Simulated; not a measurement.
# Magnetic order in a calculation of Y₂Fe₁₇

Y₂Fe₁₇ (space group R3̄m, No. 166). Collinear spins, PBEsol. Arrows show the moments; their direction in space is only a way to draw them. Other atoms are drawn small. Thin lines mark a cell that repeats in the calculation.

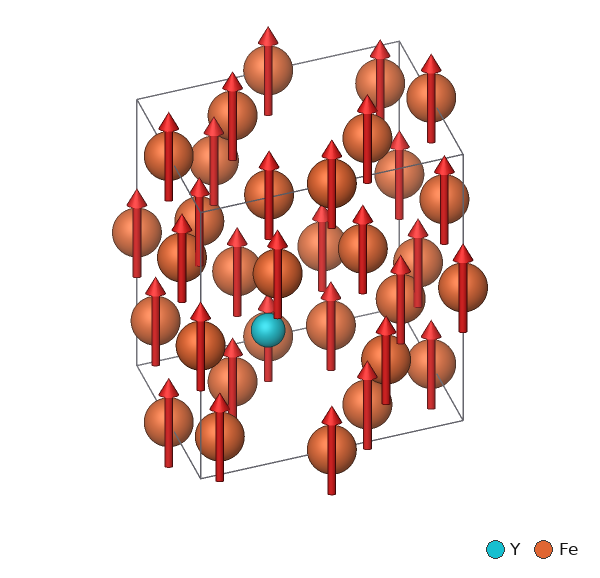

The Fe atoms carry 2.11 to 2.63 μB each, as the program attributes them to the atoms. Weaker moments, up to 0.22 μB on Y, have no arrow. All Fe moments point the same way: the order is ferromagnetic. Whether this order is the lowest in energy takes runs of other orders to tell.

Run time: 13 s on 1 × NVIDIA GB200 (shared by up to 2 runs) with 32 threads of Arm Neoverse V2, shared host (SCF, PBEsol, spin-polarised, Y2Fe17, 19 atoms, k-mesh 8×8×8, cutoff 420 eV).
